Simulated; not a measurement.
# WH+ (septet): correlated methods under varied settings

Aim: run WH+ (septet) at one geometry under a spread of methods and options, and see what each costs and gives.

The runs use an electronic-structure code, Gaussian basis; the settings change from run to run.

8 further runs of the same task are left out: 2 for a known fault of the program, 2 that didn't finish, 4 set aside as unsound or not needed.

**1. The system**

The geometry is a PBE0/def2-TZVP stationary point (not a proven minimum) of the parent state, kept for this charge and spin. No spin-orbit coupling is included. Elements past krypton take def2 core potentials.

2 atoms, charge 1, spin multiplicity 7.

Atoms are counted from 1 here; the program's logs count them from 0.

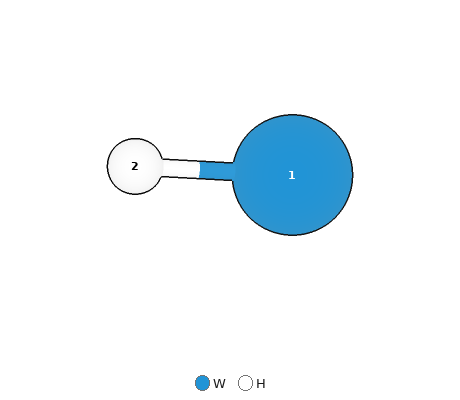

The structure; tungsten blue, hydrogen white; atoms are numbered from 1 in the order of the file.

**2. CCSD/def2-TZVP**

Contents of in.yaml:

```yaml
crystal:
  periodic: [false, false, false]
  atoms:
    - {symbol: W, position_ang: [0.000000, 0.000000, 0.000000]}
    - {symbol: H, position_ang: [0.000000, 0.000000, 1.689800]}
basis:
  gaussian: {orbitals: def2-TZVP}
total_charge: 1
magnetization: {spin_polarized: false, initial_magnetization: 6}
hamiltonian: {xc: {name: PBE0}}
correlation: {method: ccsd, electrons: outside_noble_gas}
scf: {lower_state_search: light}
output: {forces: true}
```

Command:

```
$ dft run in.yaml --threads 1 --pin off --events-out ev --progress --plain --max-ram 2393MiB
```

The log of the run (excerpt; [...] marks lines left out):

```text
Functional definition: PBE0
  name "PBE0"
  cite "Adamo & Barone, J. Chem. Phys. 110, 6158 (1999) doi:10.1063/1.478522"
  cite "Perdew, Burke & Ernzerhof, Phys. Rev. Lett. 77, 3865 (1996) doi:10.1103/PhysRevLett.77.3865"
  parent pbe
[...]
424 factors; integrals over basis functions are off by at most 8.8e-4 eV
[...]
mean field -1827.05315704 eV, -67.1429651000 hartree, gradient 3.5e-6 eV, S^2 12.000000; 2 other end points of the search recorded, 0 dependent functions left out
[...]
4 core orbitals not correlated: weight in the atoms' cores, before any rotation towards them, 0.998 or more for the frozen orbitals, at most 0.002 for the correlated occupied ones
reference -1811.74015941 eV, -66.5802228168 hartree; 6, 0 occupied and 36, 42 virtual orbitals, 424 factors
second order -1.39365137 eV of doubles, -0.04815377 eV of singles
cycle   1  -1.62394027 eV  change   -1.8e-1 eV  update   2.5e-2
[...]
cycle  10  -1.66351105 eV  change   -4.4e-7 eV  update   8.0e-7
[...]
Total energy: -1813.40367046 eV, -66.6413557202 hartree
Atom 0 at     0.000000     0.000000     0.000000 Å, force     0.000000     0.000000    -3.141187 eV/Å
Atom 1 at     0.000000     0.000000     1.689800 Å, force    -0.000000    -0.000000     3.141187 eV/Å
Dipole moment:     0.000000     0.000000     0.112908 e Å
```

Wall time 3.4 s (1 thread of Arm Neoverse V2, shared host).

From the report: correlation -1.6635 eV; T1 0.013; largest double amplitude 0.04. The orbitals are Kohn-Sham ones, so correlation energy and T1 don't compare with those on Hartree-Fock orbitals.

**3. HF/def2-TZVP**

Contents of in.yaml:

```yaml
crystal:
  periodic: [false, false, false]
  atoms:
    - {symbol: W, position_ang: [0.000000, 0.000000, 0.000000]}
    - {symbol: H, position_ang: [0.000000, 0.000000, 1.689800]}
basis:
  gaussian: {orbitals: def2-TZVP}
total_charge: 1
magnetization: {spin_polarized: true, initial_magnetization: 6}
hamiltonian: {xc: hf}
scf: {lower_state_search: full}
output: {orbitals: {seedname: orbitals}}
```

Same command.

The log of the run:

```text
Functional definition: HF
  name "HF"
  cite "Fock, Z. Phys. 61, 126 (1930) doi:10.1007/BF01340294"
  parent pbe
  exchange = exact_x
  correlation = 0
424 factors; integrals over basis functions are off by at most 8.8e-4 eV
mean field evaluation 1: about -1810.6059 eV, gradient 1.6e1 eV
mean field evaluation 2: about -1810.6159 eV, gradient 1.6e1 eV
mean field evaluation 4: about -1811.9544 eV, gradient 1.4e0 eV
mean field evaluation 8: about -1811.9886 eV, gradient 7.9e-4 eV
mean field evaluation 16: about -1808.2201 eV, gradient 1.7e1 eV
mean field evaluation 32: about -1811.9878 eV, gradient 1.3e-1 eV
mean field evaluation 64: about -1811.6540 eV, gradient 3.9e0 eV
mean field -1811.98854993 eV, -66.5893510000 hartree, gradient 1.9e-5 eV, S^2 12.004774; 5 other end points of the search recorded, 0 dependent functions left out
reference -1811.98854993 eV, -66.5893510000 hartree; 10, 4 occupied and 36, 42 virtual orbitals, 424 factors
Total energy: -1811.98854993 eV, -66.5893510000 hartree
```

Run time: 0.45 s. Hardware: 1 thread of Arm Neoverse V2, shared host.

From the report: ⟨S²⟩ of the determinant 12.005 (pure septet: 12.00).

**4. MP2 on UHF/def2-mTZVP**

Contents of in.yaml:

```yaml
crystal:
  periodic: [false, false, false]
  atoms:
    - {symbol: W, position_ang: [0.000000, 0.000000, 0.000000]}
    - {symbol: H, position_ang: [0.000000, 0.000000, 1.689800]}
basis:
  gaussian: {orbitals: def2-mTZVP}
total_charge: 1
magnetization: {spin_polarized: true, initial_magnetization: 6}
correlation: {method: mp2, electrons: outside_noble_gas}
```

The command is unchanged.

The log of the run:

```text
Functional definition: HF
  name "HF"
  cite "Fock, Z. Phys. 61, 126 (1930) doi:10.1007/BF01340294"
  parent pbe
  exchange = exact_x
  correlation = 0
447 factors; integrals over basis functions are off by at most 1.9e-4 eV
mean field evaluation 1: about -1809.8620 eV, gradient 1.6e1 eV
mean field evaluation 2: about -1809.8725 eV, gradient 1.6e1 eV
mean field evaluation 4: about -1811.2597 eV, gradient 1.4e0 eV
mean field evaluation 8: about -1811.2947 eV, gradient 1.8e-3 eV
mean field -1811.29473420 eV, -66.5638537421 hartree, gradient 5.0e-6 eV, S^2 12.005070; 0 other end points of the search recorded, 0 dependent functions left out
4 core orbitals not correlated: weight in the atoms' cores, before any rotation towards them, 0.998 or more for the frozen orbitals, at most 0.002 for the correlated occupied ones
reference -1811.29473420 eV, -66.5638537421 hartree; 6, 0 occupied and 29, 35 virtual orbitals, 447 factors
second order -0.42165226 eV of doubles, -0.00000000 eV of singles
Total energy: -1811.71638645 eV, -66.5793491767 hartree
```

Wall time 0.3 s (1 thread of Arm Neoverse V2, shared host).

From the report: ⟨S²⟩ of the determinant 12.005 (pure septet: 12.00).

**5. MP2 on UHF/def2-TZVP**

in.yaml: that of step 4 with these lines changed.

```diff
@@ -6,5 +6,7 @@
 basis:
-  gaussian: {orbitals: def2-mTZVP}
+  gaussian: {orbitals: def2-TZVP}
 total_charge: 1
 magnetization: {spin_polarized: true, initial_magnetization: 6}
+hamiltonian: {pseudopotentials: {relativity: none}}
 correlation: {method: mp2, electrons: outside_noble_gas}
+output: {forces: true}
```

Same command.

The log of the run (excerpt; [...] marks lines left out):

```text
Functional definition: HF
  name "HF"
  cite "Fock, Z. Phys. 61, 126 (1930) doi:10.1007/BF01340294"
  parent pbe
[...]
424 factors; integrals over basis functions are off by at most 8.8e-4 eV
[...]
mean field -1811.98854993 eV, -66.5893510000 hartree, gradient 1.9e-6 eV, S^2 12.004774; 0 other end points of the search recorded, 0 dependent functions left out
4 core orbitals not correlated: weight in the atoms' cores, before any rotation towards them, 0.998 or more for the frozen orbitals, at most 0.002 for the correlated occupied ones
reference -1811.98854993 eV, -66.5893510000 hartree; 6, 0 occupied and 36, 42 virtual orbitals, 424 factors
second order -1.32781161 eV of doubles, -0.00000000 eV of singles
[...]
Total energy: -1813.31636154 eV, -66.6381471766 hartree
Atom 0 at     0.000000     0.000000     0.000000 Å, force     0.000000    -0.000000    -3.139260 eV/Å
Atom 1 at     0.000000     0.000000     1.689800 Å, force    -0.000000     0.000000     3.139260 eV/Å
Dipole moment:     0.000000    -0.000000     0.112618 e Å
```

Run time: 0.42 s. Hardware: 1 thread of Arm Neoverse V2, shared host.

From the report: ⟨S²⟩ of the determinant 12.005 (pure septet: 12.00).

**6. CCSDT(Q) on ROHF/def2-SVPD**

Contents of in.yaml:

```yaml
crystal:
  periodic: [false, false, false]
  atoms:
    - {symbol: W, position_ang: [0.000000, 0.000000, 0.000000]}
    - {symbol: H, position_ang: [0.000000, 0.000000, 1.689800]}
basis:
  gaussian: {orbitals: def2-SVPD}
total_charge: 1
magnetization: {spin_polarized: false, initial_magnetization: 6}
correlation: {method: ccsdt_q, electrons: outside_noble_gas}
```

Launched as before.

The log of the run (excerpt; [...] marks lines left out):

```text
Functional definition: HF
  name "HF"
  cite "Fock, Z. Phys. 61, 126 (1930) doi:10.1007/BF01340294"
  parent pbe
[...]
694 factors; integrals over basis functions are off by at most 1.8e-7 eV
[...]
mean field -1811.66617576 eV, -66.5775039677 hartree, gradient 2.3e-6 eV, S^2 12.000000; 2 other end points of the search recorded, 0 dependent functions left out
determinant -1811.66617576 eV, -66.5775039677 hartree, with singles and doubles -1813.07255360 eV, -66.6291874001 hartree
determinant -1809.50364255 eV, -66.4980323382 hartree, with singles and doubles -1810.68474846 eV, -66.5414371797 hartree
determinant -1809.13417123 eV, -66.4844545174 hartree, with singles and doubles -1810.28899688 eV, -66.5268935775 hartree
4 core orbitals not correlated: weight in the atoms' cores, before any rotation towards them, 0.998 or more for the frozen orbitals, at most 0.002 for the correlated occupied ones
reference -1811.66617576 eV, -66.5775039677 hartree; 6, 0 occupied and 33, 39 virtual orbitals, 694 factors
second order -1.18342640 eV of doubles, -0.00001572 eV of singles
cycle   1  -1.35984108 eV  change   -1.8e-1 eV  update   3.2e-2
[...]
cycle  12  -1.43078280 eV  change   -5.6e-8 eV  update   3.6e-7
perturbative correction -0.00024104 eV, -0.0000088579 hartree
Total energy: -1813.09719959 eV, -66.6300931235 hartree
```

It took 4.1 s on 1 thread of Arm Neoverse V2, shared host.

From the report: correlation -1.4310 eV; T1 0.010; largest double amplitude 0.04.

**7. CCSD on UHF/def2-TZVP**

Contents of in.yaml:

```yaml
crystal:
  periodic: [false, false, false]
  atoms:
    - {symbol: W, position_ang: [0.000000, 0.000000, 0.000000]}
    - {symbol: H, position_ang: [0.000000, 0.000000, 1.689800]}
basis:
  gaussian: {orbitals: def2-TZVP}
total_charge: 1
magnetization: {spin_polarized: true, initial_magnetization: 6}
correlation: {method: ccsd, electrons: all}
output: {forces: true}
```

Launched as before.

The log of the run (excerpt; [...] marks lines left out):

```text
Functional definition: HF
  name "HF"
  cite "Fock, Z. Phys. 61, 126 (1930) doi:10.1007/BF01340294"
  parent pbe
[...]
424 factors; integrals over basis functions are off by at most 8.8e-4 eV
[...]
mean field -1811.98854993 eV, -66.5893510000 hartree, gradient 1.9e-6 eV, S^2 12.004774; 3 other end points of the search recorded, 0 dependent functions left out
determinant -1811.98854993 eV, -66.5893510000 hartree, with singles and doubles -1817.74214895 eV, -66.8007918640 hartree
determinant -1809.86250129 eV, -66.5112201536 hartree, with singles and doubles -1815.46869724 eV, -66.7172440546 hartree
determinant -1809.56923079 eV, -66.5004426614 hartree, with singles and doubles -1815.09920494 eV, -66.7036654630 hartree
determinant -1809.49176145 eV, -66.4975957158 hartree, with singles and doubles -1815.06482358 eV, -66.7024019715 hartree
reference -1811.98854993 eV, -66.5893510000 hartree; 10, 4 occupied and 36, 42 virtual orbitals, 424 factors
second order -5.72556065 eV of doubles, -0.00000000 eV of singles
cycle   1  -5.78774093 eV  change   -3.0e-1 eV  update   1.3e-2
[...]
cycle  10  -5.80164270 eV  change   -4.2e-7 eV  update   1.1e-6
[...]
Total energy: -1817.79019263 eV, -66.8025574367 hartree
Atom 0 at     0.000000     0.000000     0.000000 Å, force     0.000000    -0.000000    -3.033827 eV/Å
Atom 1 at     0.000000     0.000000     1.689800 Å, force     0.000000    -0.000000     3.033827 eV/Å
Dipole moment:    -0.000000    -0.000000     0.136383 e Å
```

Run time: 3.4 s. Hardware: 1 thread of Arm Neoverse V2, shared host.

From the report: ⟨S²⟩ of the determinant 12.005 (pure septet: 12.00); correlation -5.8016 eV; T1 0.012; largest double amplitude 0.03.

**8. CCSDT/def2-TZVP**

in.yaml: that of step 7 with these lines changed.

```diff
@@ -8,4 +8,5 @@
 total_charge: 1
-magnetization: {spin_polarized: true, initial_magnetization: 6}
-correlation: {method: ccsd, electrons: all}
+magnetization: {spin_polarized: false, initial_magnetization: 6}
+hamiltonian: {xc: {name: PBE}}
+correlation: {method: ccsdt, electrons: outside_noble_gas}
 output: {forces: true}
```

Same command.

The log of the run (excerpt; [...] marks lines left out):

```text
Functional definition: PBE
  name "PBE"
  cite "Perdew, Burke & Ernzerhof, Phys. Rev. Lett. 77, 3865 (1996) doi:10.1103/PhysRevLett.77.3865"
  parent pbe
[...]
681 factors; integrals over basis functions are off by at most 1.6e-7 eV
[...]
mean field -1827.89429238 eV, -67.1738762537 hartree, gradient 3.0e-6 eV, S^2 12.000000; 0 other end points of the search recorded, 0 dependent functions left out
4 core orbitals not correlated: weight in the atoms' cores, before any rotation towards them, 0.998 or more for the frozen orbitals, at most 0.002 for the correlated occupied ones
reference -1811.62359151 eV, -66.5759390254 hartree; 6, 0 occupied and 36, 42 virtual orbitals, 681 factors
second order -1.41546628 eV of doubles, -0.09546729 eV of singles
cycle   1  -1.69540125 eV  change   -1.8e-1 eV  update   2.8e-2
[...]
cycle  12  -1.75540136 eV  change   -2.4e-7 eV  update   3.1e-7
[...]
Total energy: -1813.37899287 eV, -66.6404488355 hartree
Atom 0 at     0.000000     0.000000     0.000000 Å, force    -0.000000     0.000000    -3.137859 eV/Å
Atom 1 at     0.000000     0.000000     1.689800 Å, force     0.000000    -0.000000     3.137859 eV/Å
Dipole moment:    -0.000000    -0.000000     0.113431 e Å
```

Run time: 22 s. Hardware: 1 thread of Arm Neoverse V2, shared host; peak memory 0.32 GiB.

From the report: correlation -1.7554 eV; T1 0.022; largest double amplitude 0.04. The orbitals are Kohn-Sham ones, so correlation energy and T1 don't compare with those on Hartree-Fock orbitals.

**9. All runs side by side**

```csv
level,correlated,functions,energy (eV),time
CCSD/def2-TZVP (on PBE0 orbitals),outside noble gas,46,-1813.4037,3.4 s
HF/def2-TZVP,,46,-1811.9885,0.45 s
MP2 on UHF/def2-mTZVP,outside noble gas,39,-1811.7164,0.3 s
MP2 on UHF/def2-TZVP,outside noble gas,46,-1813.3164,0.42 s
CCSDT(Q) on ROHF/def2-SVPD,outside noble gas,43,-1813.0972,4.1 s
CCSD on UHF/def2-TZVP,all,46,-1817.7902,3.4 s
CCSDT/def2-TZVP (on PBE orbitals),outside noble gas,46,-1813.3790,22 s
```

**10. Summary of results**

| quantity | value |
| --- | --- |
| runs | 7 |
| quickest | MP2 on UHF/def2-mTZVP, 0.3 s |
| slowest | CCSDT/def2-TZVP (on PBE orbitals), 22 s |

What this shows: Total energies in different bases, with other cores or another treatment of relativity can't be set against each other. CCSDT/def2-TZVP (on PBE orbitals) took 72 times as long as MP2 on UHF/def2-mTZVP; the jobs differ in more than the method.
